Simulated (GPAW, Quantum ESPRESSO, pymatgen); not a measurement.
# Which functional reproduces the cell of KCl (Sylvite)?, part 2 of 2

The experiment: a structure determination of KCl (Sylvite) (American Mineralogist 89 204 2004; from the Crystallography Open Database) gives coordinates of symmetry Fm-3m and, in the standard setting, a = 6.2879 Å, at 298.15 K. Of 2 other database entries left by a screen for date, conditions and known doubts (one for each paper, copies merged, outliers from papers on other subjects dropped), 2 agree within 0.3 % on the edges; their volumes differ by -0.4 to +0.2 %. The calculations give a static lattice, without the thermal and zero-point expansion that the measured cell holds, so a cell somewhat smaller than measured can be the better one. The base settings aren't converged: a higher cutoff moves the PBE volume by +3.7 %. How near does each level of theory come, and at what cost?

Plane-wave DFT relaxations.

So far, conv a (Å): step 2 (PBE, the base run (Quantum ESPRESSO, GBRV 1.5 ultrasoft)) 6.30; step 3 (PBEsol) 6.19; step 4 (LDA) 6.05; step 5 (rVV10) 6.18.

## 6. rev-vdW-DF2

Level of this step: DFT, rev-vdW-DF2, plane waves, GBRV 1.5 ultrasoft potentials, scalar-relativistic, no spin, cell and ions relaxed at zero pressure, no thermal or zero-point expansion (Quantum ESPRESSO).

rev-vdW-DF2 pairs the second vdW-DF kernel with a softer exchange; it runs on the PBE potentials.

The input, pw.in:

```
&control
  calculation = 'vc-relax'
  pseudo_dir = './'
  outdir = './tmp'
  disk_io = 'none'
  tstress = .true.
  tprnfor = .true.
  forc_conv_thr = 3.89e-04
  etot_conv_thr = 1.0e-4
  nstep = 60
/
&system
  ibrav = 0
  nat = 2
  ntyp = 2
  ecutwfc = 40
  ecutrho = 240
  occupations = 'smearing'
  smearing = 'fd'
  degauss = 0.00367
  input_dft = 'vdw-df2-b86r'
/
&electrons
  conv_thr = 1.0e-08
  mixing_beta = 0.4
  electron_maxstep = 120
/
&ions
/
&cell
  press_conv_thr = 0.15
/
ATOMIC_SPECIES
  K 39.098 k_pbe_v1.4.uspp.F.UPF
  Cl 35.450 cl_pbe_v1.4.uspp.F.UPF
CELL_PARAMETERS angstrom
  0.00000000 3.14395000 3.14395000
  3.14395000 0.00000000 3.14395000
  3.14395000 3.14395000 0.00000000
ATOMIC_POSITIONS crystal
  K 0.00000000 0.00000000 0.00000000
  Cl 0.50000000 0.50000000 0.50000000
K_POINTS automatic
  7 7 7 0 0 0
```

On the command line:

```bash
> OMP_NUM_THREADS=1 mpirun -n 4 pw.x -nk 4 -in pw.in > pw.x.log
```

The program printed:

```text
[banner, memory and clock lines left out]
Program PWSCF v.7.5 starts

          URL

     IMPORTANT: XC functional enforced from input :
     Exchange-correlation= VDW-DF2-B86R
                           (   1   4  26   0   2   0   0)
     Any further DFT definition will be discarded
     Please, verify this is what you really want

     Message from routine setup:
     using ibrav=0 with symmetry is DISCOURAGED, use correct ibrav instead

[...]
0.00000000  -0.00000000  -0.00000905            0.00       -0.00       -1.33

     Message from routine punch:
     Nothing written, as per user request (disk_io='none')

     [... timings left out ...]
Note: The following floating-point exceptions are signalling: IEEE_UNDERFLOW_FLAG
Note: The following floating-point exceptions are signalling: IEEE_UNDERFLOW_FLAG
Note: The following floating-point exceptions are signalling: IEEE_UNDERFLOW_FLAG
Note: The following floating-point exceptions are signalling: IEEE_UNDERFLOW_FLAG
[key lines of the parts left out:]
!    total energy              =     -90.62549689 Ry
the Fermi energy is     2.4817 ev
convergence has been achieved in  11 iterations
```

It took 45 s on 4 MPI ranks of Arm Neoverse V2, shared host; peak memory 0.51 GiB; 3 min of CPU time.

Conventional cell: a = 6.2079 Å (-1.27 %); volume 29.904 Å³ an atom.

rev-vdW-DF2: volume error -3.8 %, against +0.7 % for PBE; the edges move by 1.49 % at most.

## 7. PBE (GPAW)

PBE is run once more in GPAW, as an independent check.

An ASE script drives it: GPAW 26.7.0, plane waves to 700 eV, k-mesh 7×7×7, Fermi–Dirac 0.05 eV, symmetry fixed, BFGS on atoms and cell to 0.01 eV/Å.

On the command line:

```bash
> OMP_NUM_THREADS=1 mpirun -n 4 gpaw python run.py > run.log
```

The program printed:

```text
Step     Time          Energy          fmax
BFGS:    0 --:--:--       -6.972285        0.149634
BFGS:    1 --:--:--       -6.973236        0.137726
BFGS:    2 --:--:--       -6.978872        0.007616
converged: True
cell: [ 4.50633  4.50633  4.50633 60.      60.      60.     ]
pressure (GPa): 0.038
```

Conventional cell: a = 6.3729 Å (+1.35 %); volume 32.354 Å³ an atom.

PBE (GPAW): volume error +4.1 %, against +0.7 % for PBE; the edges move by 1.13 % at most; the base run's own cutoff isn't converged, which accounts for much of it.

## 8. PBE-D3(BJ)

Semilocal functionals miss long-range dispersion, so an attractive term is added, which should shrink the cell.

pw.in: that of step 6 with these lines changed.

```diff
@@ -20,3 +20,5 @@
   degauss = 0.00367
-  input_dft = 'vdw-df2-b86r'
+  vdw_corr = 'dft-d3'
+  dftd3_version = 4
+  dftd3_threebody = .false.
 /
```

On the command line:

```bash
> OMP_NUM_THREADS=1 mpirun -n 4 pw.x -nk 4 -in pw.in > pw.x.log
```

The program printed:

```text
[banner, memory and clock lines left out]
Program PWSCF v.7.5 starts

          URL

     Message from routine setup:
     using ibrav=0 with symmetry is DISCOURAGED, use correct ibrav instead

     G-vector sticks info

     bravais-lattice index     =            0
     lattice parameter (alat)  =       8.4021  a.u.
     unit-cell volume          =     419.4242 (a.u.)^3
     number of atoms/cell      =            2
[...]
-0.00000000  -0.00000000  -0.00000873           -0.00       -0.00       -1.28

     Message from routine punch:
     Nothing written, as per user request (disk_io='none')

     [... timings left out ...]
Note: The following floating-point exceptions are signalling: IEEE_UNDERFLOW_FLAG
Note: The following floating-point exceptions are signalling: IEEE_UNDERFLOW_FLAG
Note: The following floating-point exceptions are signalling: IEEE_UNDERFLOW_FLAG
Note: The following floating-point exceptions are signalling: IEEE_UNDERFLOW_FLAG
[key lines of the parts left out:]
!    total energy              =     -90.59711643 Ry
the Fermi energy is     2.6584 ev
convergence has been achieved in  12 iterations
```

Wall time 20 s (4 MPI ranks); peak memory 0.36 GiB.

Conventional cell: a = 6.2077 Å (-1.28 %); volume 29.902 Å³ an atom.

PBE-D3(BJ): volume error -3.8 %, against +0.7 % for PBE; the edges move by 1.49 % at most.

## 9. All runs together

```
        run  Δa (%)  ΔV (%)  wall time
        PBE   +0.22    +0.7       19 s
     PBEsol   -1.59    -4.7       20 s
        LDA   -3.83   -11.1       21 s
      rVV10   -1.66    -4.9       37 s
rev-vdW-DF2   -1.27    -3.8       45 s
 PBE (GPAW)   +1.35    +4.1          -
 PBE-D3(BJ)   -1.28    -3.8       20 s
```

Quantum ESPRESSO times are on 4 MPI ranks of Arm Neoverse V2, shared host.

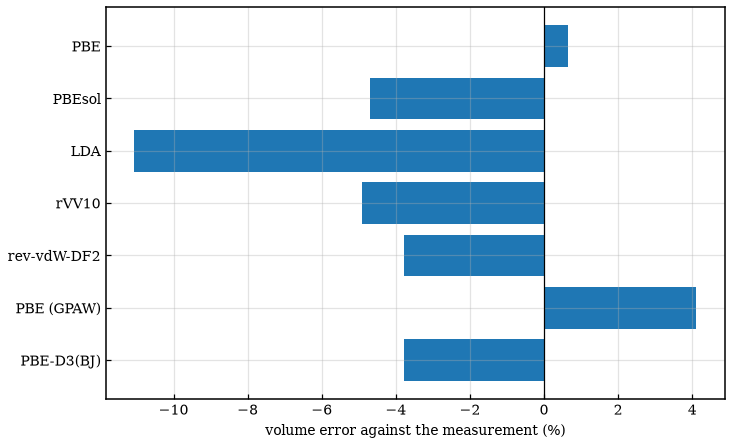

Volume error of each run; bars to the left are cells smaller than measured.

## 10. What came out

| Item | Value |
| --- | --- |
| measured volume | 31.076 Å³ an atom |
| range over the levels shown, base settings | -11.1 to +0.7 % |
| a, PBE | 6.3015 Å (measured 6.2879 Å) |

**Reading.** Among the levels shown here at base settings, second runs of a level in another program or with other potentials apart, nearest the measured volume is PBE (+0.7 %) and furthest LDA (-11.1 %). Thermal and zero-point motion add to the measured volume, from a few tenths of a percent in stiff or open networks to a few percent in soft salts, soft metals and crystals of the lightest elements, and a static lattice lacks it, so the fair target lies somewhat below the measured value, by an amount that wasn't calculated. The other entries differ from the reference by up to 0.4 % in volume. The order among levels that lie close together is therefore not settled, and convergence was looked at for the base level at most. LDA and PBE bracket the measured volume, as they mostly do. Dispersion changes the volume by -4.4 points in PBE-D3(BJ). PBE (GPAW) lands +3.5 points from the PBE run in Quantum ESPRESSO; the base run's own cutoff isn't converged, which accounts for much of it. A further PBE run with a higher cutoff moved an edge by 1.22 % and the volume by +3.7 %, so the base settings aren't converged to better than that, and agreement or rank within it isn't safe. Among the Quantum ESPRESSO levels shown, wall times run from 19 s (PBE) to 45 s (rev-vdW-DF2); they depend on the number of relaxation steps and on a shared host as well as on the functional. The series held 12 more runs that this account leaves out, of which 2 used unsound settings on purpose. Further levels at base settings are among them, so «nearest», «furthest» and the ranges hold for the levels shown alone.

[Logs are printed without paths, hosts, clocks, repeated set-up lines and the standing remarks that a program may print on its own settings, such as how far it seeks lower states.]

[Hosts, paths, dates, database ids (printed as entryN), source tags and the programs' standing remarks are cut or masked in the printed files.]

[Quantum ESPRESSO's closing line is left out.]
